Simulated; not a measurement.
**Cost against accuracy in the optics of NiH2S2 (model structure)**

How far do the settings move the optical read-outs of NiH2S2 (model structure)? The cell was made here by substitution or stacking, whether or not such a phase is known.

Program: an electronic-structure code. Level of theory: DFT, PBE, plane-wave PAW, default files, scalar-relativistic, independent-particle optical response without local fields. Results are calculated unless marked as measured.

### 1. Set-up

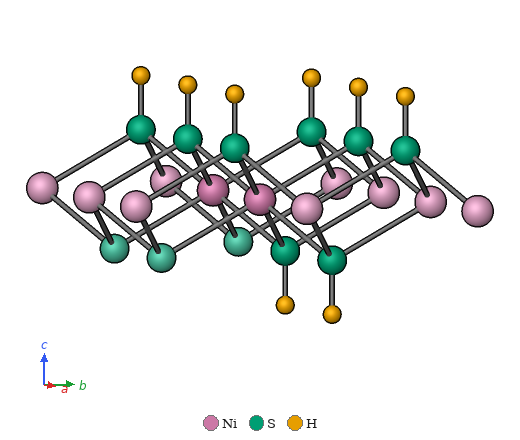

The cell as given, from the side, with the c axis up (nickel pink, sulfur teal, hydrogen orange). 2×1×1 cells are drawn. Some periodic images of atoms are drawn too.

The cell holds 5 atoms: 1 Ni, 2 S and 2 H. Cell: a = 3.851 Å, b = 3.851 Å, c = 33.521 Å, α = 90.0°, β = 90.0°, γ = 60.4°. All O replaced by S in a single layer of NiH2O2. Vacuum lies along c. The height across the vacuum is the one that the program set for its solve, not the one typed.

Structure file:

```cif
data_structure
_symmetry_space_group_name_H-M 'P 1'
_symmetry_Int_Tables_number 1
_cell_length_a 3.8510
_cell_length_b 3.8510
_cell_length_c 33.5214
_cell_angle_alpha 90.000
_cell_angle_beta 90.000
_cell_angle_gamma 60.395
_cell_volume 432.23
loop_
_atom_site_label
_atom_site_type_symbol
_atom_site_fract_x
_atom_site_fract_y
_atom_site_fract_z
_atom_site_occupancy
Ni1 Ni 0.33173 0.33173 0.29804 1
S2 S 0.66345 0.66345 0.26092 1
S3 S 0.00000 0.00000 0.33517 1
H4 H 0.66349 0.66349 0.22554 1
H5 H 0.99997 0.99997 0.37055 1
```

### 2. Relaxation

The structure was built or cut out here, so it is relaxed before any spectrum is computed.

This step: DFT, PBE, plane-wave PAW, default files, scalar-relativistic, relaxation.

Contents of input.yaml:

```yaml
crystal:
  lattice:
    - [3.85100673, 0.0, 0.0]
    - [1.9024472, 3.34827531, 0.0]
    - [0.0, 0.0, 19.98172411]
  atoms:
    - { symbol: Ni, position: [0.33172704, 0.33172704, 0.5], spin: 1.0 }
    - { symbol: S, position: [0.66345408, 0.66345408, 0.43772273] }
    - { symbol: S, position: [0.0, 0.0, 0.56227727] }
    - { symbol: H, position: [0.66348674, 0.66348674, 0.37837114] }
    - { symbol: H, position: [0.99996735, 0.99996735, 0.62162886] }
  periodic: [true, true, false]
magnetization:
  spin_polarized: true
kpoints:
  mp_grid: { grid: [8, 8, 1] }
scf:
  occupations: { method: fermi_dirac, width: 0.05 }
hamiltonian:
  xc: pbe
  pseudopotentials: { kind: paw }
output:
  forces: true
  stress: true
relax:
  f_tol: 0.02
  max_steps: 50
  cell: {}
```

Launch:

```sh
dft run input.yaml --threads 4 --pin off --max-ram 8192MiB --backend cpu --events-out ev --progress --plain --runs-dir out
```

Numbers of over 12 decimals in the logs are rounded to 6 here.

Output:

```text
[...]
cell:  # Å, volume = 394.3624 Å³
    - [3.685158, 0.011788, 0]
    - [1.830765, 3.198254, 0]
    - [0, 0, 33.521417]
  atoms:
    - { symbol: Ni, position: [0.331727, 0.331727, 0.298044] }
    - { symbol: S, position: [0.665067, 0.665067, 0.264287] }
    - { symbol: S, position: [-0.00161327, -0.00161327, 0.331801] }
    - { symbol: H, position: [0.664854, 0.664854, 0.223735] }
    - { symbol: H, position: [0.998600, 0.998600, 0.372353] }
[key lines of the parts left out:]
SCF converged after 8 iterations
Magnetization: 1.9704 μB (16.9852 up, 15.0148 down)
Free energy (F): -7676.014044 eV
Fermi energy:    -3.306577 eV
P = ½ c Tr σ = -0.0020 N/m
```

It took 47 s on 4 threads of Intel Xeon Platinum 8488C (Sapphire Rapids), shared host; peak memory 1 GiB; 2.9 min of CPU time.

With the open boundary the program solves in a cell lengthened to 33.5 Å along the normal; volumes below are of that cell.

The steps of the relaxation:

| step | energy less that of the first step (eV) | largest force component (eV/Å) | volume (Å³) |
| --- | --- | --- | --- |
| 1 | 0.0000 | 7.4994 | 432.23 |
| 2 | -0.9052 | 2.5907 | 428.47 |
| 3 | -1.1861 | 0.7766 | 408.91 |
| 4 | -1.2216 | 0.0487 | 397.56 |
| 5 | -1.2232 | 0.0306 | 394.77 |
| 6 | -1.2234 | 0.0114 | 394.74 |
| 7 | -1.2235 | 0.0039 | 394.59 |
| 8* | -1.2206 | 0.0025 | 394.59 |
| 9 | -1.2207 | 0.0004 | 394.36 |
| 10* | -1.2207 | 0.0004 | 394.36 |

Relaxation steps marked * repeat the geometry before them on a plane-wave basis chosen anew for their cell, so energy and pressure can jump there.

Forces are held to the 4 operations that the run works with; a distortion that breaks them can't arise in this run.

| cell as run | before | after | change |
| --- | --- | --- | --- |
| a (Å) | 3.851 | 3.685 | -4.3 % |
| b (Å) | 3.851 | 3.685 | -4.3 % |
| γ (°) | 60.40 | 60.03 | -0.6 % |

The atoms that moved most (Å, along periodic axes as changes of fractional coordinates times the final cell, across vacuum about the mean position):

| atom | dx | dy | dz | length |
| --- | --- | --- | --- | --- |
| S3 | -0.009 | -0.005 | -0.113 | 0.113 |
| S2 | 0.009 | 0.005 | 0.113 | 0.113 |
| H4 | 0.008 | 0.004 | -0.061 | 0.061 |
| H5 | -0.008 | -0.004 | 0.061 | 0.061 |

The relaxed structure:

```xyz
5
Lattice="3.6852 0.0118 0.0000 1.8308 3.1983 0.0000 0.0000 0.0000 33.5214" Properties=species:S:1:pos:R:3
Ni    1.8298    1.0649    9.9909
S     3.6685    2.1349    8.8593
S    -0.0089   -0.0052   11.1224
H     3.6673    2.1342    7.4999
H     5.5082    3.2055   12.4818
```

The relaxation ends with a largest force component of 3.7e-4 eV/Å.

### 3. Spectrum

The spectrum is a sum over vertical transitions between filled and empty bands at the fixed density, so many empty bands are needed.

This step: DFT, PBE, plane-wave PAW, default files, scalar-relativistic, independent-particle optical response without local fields.

Contents of input.yaml:

```yaml
crystal:
  lattice:
    - [3.6851582816, 0.0117883687, 0.0]
    - [1.8307653693, 3.1982540063, 0.0]
    - [0.0, 0.0, 19.98]
  atoms:
    - { symbol: Ni, position: [0.331727042, 0.331727042, 0.5], spin: 1.0 }
    - { symbol: S, position: [0.6650673517, 0.6650673517, 0.4433641129] }
    - { symbol: S, position: [-0.0016132677, -0.0016132677, 0.5566358871] }
    - { symbol: H, position: [0.6648541562, 0.6648541562, 0.3753281653] }
    - { symbol: H, position: [0.9985999278, 0.9985999278, 0.6246718347] }
magnetization:
  spin_polarized: true
kpoints:
  mp_grid: { grid: [8, 8, 1] }
scf:
  occupations: { method: gaussian, width: 0.02 }
hamiltonian:
  xc: pbe
  pseudopotentials: { kind: paw }
output:
  optics:
    e_range: [0, 12]
    de: 0.05
    sigma: 0.15
    nscf_kmesh: { grid: [12, 12, 1] }
    bands: { spectra_wanted_up_to: 12 }
```

Output:

```text
[...]
Crystal: 5 atoms, lattice volume = 235.055 Å³
Basis set: ecut = 420 eV, 4603 PW (Γ)
Bands: 22, of which v1, the nominal top of the filled ones, is band 16 counted from 1 (15 counted from 0)
[...]
k-points: 21 of 64
[...]
SCF 1 converged in 15 iterations: F = -7676.012750 eV  dr2 = 1.84e-13
[...]
SCF converged after 15 iterations
Magnetization: 2.0000 μB (17.0000 up, 15.0000 down)
[...]
Free energy (F): -7676.012750 eV
[...]
Fermi energy:    -0.516417 eV
[...]
(head of the table of spectra)
# eps_inf(xx yy zz) = 2.947489 2.948127 2.426280
# eps_inf_bands = all
# eps_inf_summed_bands(xx yy zz) = 2.922627 2.923262 2.402929
# eps_inf_completed(xx yy zz) = 2.947489 2.948127 2.426280
# k_sum = mesh_cells
# eps2_relative_error = 0.0006
# eps_inf_relative_error = 0.0040
# f_sum_n_eff(xx yy zz) = 15.143396 15.142987 15.612363 of n_electrons = 32.000000
# f_sum_n_eff_momentum_only(xx yy zz) = 16.651151 16.651078 17.477599
# n_bands = 56
# n_bands_set_by = photon_energy
# valid_up_to_ev = 16.067127
# evaluated_top_ev = 124.050000
# all_electron_strengths = true
# band_completion = completed
# lanczos_steps = 9
# wanted_up_to_ev = 12.000000
# change_inside_cells = 0.0005 (estimated)
```

Run time: 36 s. Hardware: 4 threads; peak memory 1.7 GiB; 2.3 min of CPU time.

This step gave:

```
magnetization                                         : 2 μB
absolute magnetization                                : 2.076 μB
site moments                                          : 1.325, 0.06073, 0.06073, 0.006051, 0.006051 μB
static polarisability along x                         : 3.096 Å
onset (0.5 % absorbance, or the direct gap if higher) : 1.498 eV
strongest absorbance peak                             : 6.973 eV
peak absorbance                                       : 15.07 %
least direct gap on the mesh                          : 1.498 eV
bands summed                                          : 56
spectra valid up to                                   : 16.07 eV
program's estimate of the k-sum error in Im epsilon   : 0.06 %
electrons in the f-sum                                : 15.14
```

The absorbance of the free sheet, E ∥ x or y by photon energy; read off at these points:

| photon energy (eV) | absorbance of the free sheet, E ∥ x or y (%) |
| --- | --- |
| 1.00 | 0 |
| 1.50 | 1.10 |
| 2.00 | 2.16 |
| 2.25 | 3.69 |
| 2.50 | 2.34 |
| 3.00 | 4.61 |
| 3.20 | 9.30 |
| 3.50 | 7.00 |
| 4.00 | 5.19 |
| 4.50 | 4.21 |
| 5.00 | 1.89 |
| 5.50 | 2.86 |
| 6.00 | 5.36 |
| 6.50 | 11.1 |
| 7.00 | 15.0 |
| 7.50 | 12.1 |
| 8.00 | 12.0 |
| 8.50 | 8.83 |
| 9.00 | 7.91 |
| 9.50 | 11.4 |
| 10.00 | 9.96 |
| 10.50 | 11.1 |
| 10.65 | 12.0 |
| 11.00 | 10.0 |
| 11.50 | 8.33 |
| 12.00 | 6.91 |

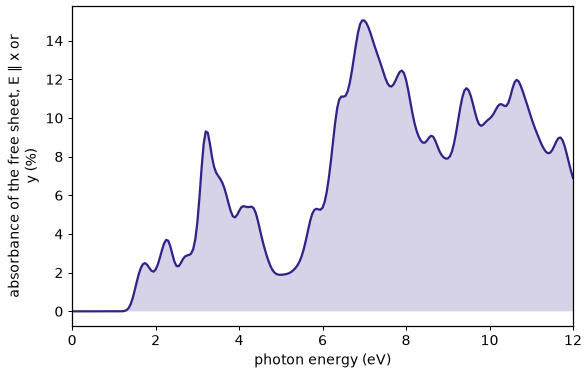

Absorbance of the free sheet, E ∥ x or y, plotted against photon energy.

### 4. Sum at the mesh points, 11×11×1

Without k·p interpolation the sum runs over the mesh points alone, as most programs do it; it is cheaper and noisier.

Changes to input.yaml since step 3:

```diff
@@ -25,3 +25,4 @@
     sigma: 0.15
-    nscf_kmesh: { grid: [12, 12, 1] }
+    nscf_kmesh: { grid: [11, 11, 1] }
+    kdotp_interpolation: "off"
     bands: { spectra_wanted_up_to: 12 }
```

Output:

```text
[...]
Crystal: 5 atoms, lattice volume = 235.055 Å³
Basis set: ecut = 420 eV, 4603 PW (Γ)
Bands: 22, of which v1, the nominal top of the filled ones, is band 16 counted from 1 (15 counted from 0)
[...]
k-points: 21 of 64
[...]
SCF 1 converged in 15 iterations: F = -7676.012750 eV  dr2 = 1.84e-13
[...]
SCF converged after 15 iterations
Magnetization: 2.0000 μB (17.0000 up, 15.0000 down)
[...]
Free energy (F): -7676.012750 eV
[...]
Fermi energy:    -0.516417 eV
[...]
(head of the table of spectra)
# eps_inf(xx yy zz) = 2.948151 2.948754 2.426238
# eps_inf_bands = all
# eps_inf_summed_bands(xx yy zz) = 2.923301 2.923903 2.402945
# eps_inf_completed(xx yy zz) = 2.948151 2.948754 2.426238
# k_sum = mesh_points (output.optics.kdotp_interpolation: off)
# eps_inf_relative_error = 0.0046
# f_sum_n_eff(xx yy zz) = 15.146952 15.146819 15.619127 of n_electrons = 32.000000
# f_sum_n_eff_momentum_only(xx yy zz) = 16.659103 16.658953 17.475313
# n_bands = 56
# n_bands_set_by = photon_energy
# valid_up_to_ev = 16.212206
# evaluated_top_ev = 123.750000
# all_electron_strengths = true
# band_completion = completed
# lanczos_steps = 9
# wanted_up_to_ev = 12.000000
```

Run time: 18 s. Hardware: 4 threads; peak memory 1.2 GiB; 70 s of CPU time.

This step gave:

- static polarisability along x: 3.097 Å
- least direct gap on the mesh: 1.501 eV
- spectra valid up to: 16.21 eV
- electrons in the f-sum: 15.15

The sum runs over mesh points 0.18 Å⁻¹ apart with no interpolation, so peaks are partly noise of the mesh and static values carry its error.

The absorbance of the free sheet has structure finer than the step of the table below, so its rows give means over 1 eV, whole bins alone (the curve runs from 0 to 12 eV). Peaks (eV: height): base run 3.2: 9.30, 7.0: 15.0, 9.4: 11.5, 10.7: 12.0; sum at the mesh points, 11×11×1 3.2: 9.25, 6.9: 16.5, 7.8: 14.2, 8.8: 9.95, 9.5: 12.9, 10.2: 11.5, 10.7: 12.1.

The runs together. Table of absorbance of the free sheet by photon energy; means over each step:

| photon energy (eV) | base run (%) | sum at the mesh points, 11×11×1 (%) |
| --- | --- | --- |
| 1 | 0.0919 | 0.0899 |
| 2 | 2.57 | 2.58 |
| 3 | 5.36 | 5.32 |
| 4 | 5.48 | 5.51 |
| 5 | 2.38 | 2.40 |
| 6 | 6.59 | 6.53 |
| 7 | 13.4 | 13.1 |
| 8 | 10.9 | 11.0 |
| 9 | 9.18 | 9.16 |
| 10 | 10.3 | 10.4 |
| 11 | 10.0 | 10.2 |

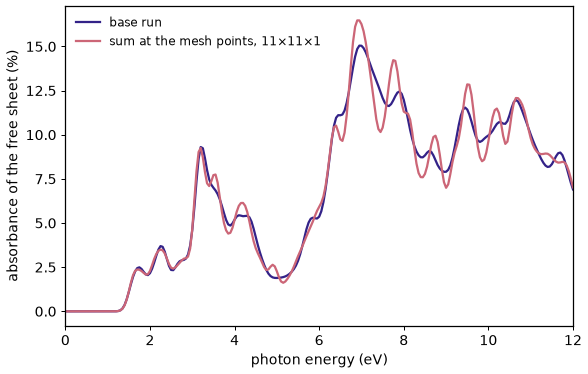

Absorbance of the free sheet, plotted against photon energy.

The static polarisability stays at 3.10 Å and the least direct gap stays at 1.50 eV, in 51 % of the base run's time.

### 5. Results

- static polarisability along x: 3.10 Å
- onset (0.5 % absorbance, or the direct gap if higher): 1.50 eV
- strongest absorbance peak: 6.97 eV
- peak absorbance: 15.1 %

What this shows: The static polarisability changes by under 1 % in “sum at the mesh points, 11×11×1”. Lines 0.15 eV wide carry a tail of absorption under the direct gap, past the threshold already at 1.42 eV. Excitons and phonon-assisted transitions are missing, and so are local fields; PBE gaps are as a rule too small, which pulls the onset down and the polarisability up. In the base run ε includes the program's bounded estimate of what the bands above those summed add. The magnetic state comes from one start and need not be the lowest. In the base run the cell is 20.0 Å high, and the in-plane polarisability is (ε − 1) times that height over 4π; a run in another cell uses its own height.

[Logs are printed without paths, hosts, clocks, repeated set-up lines and the standing remarks that a program may print on its own settings, such as how far it seeks lower states.]

[Hosts, paths, dates, database ids (printed as entryN), source tags and the programs' standing remarks are cut or masked in the printed files.]
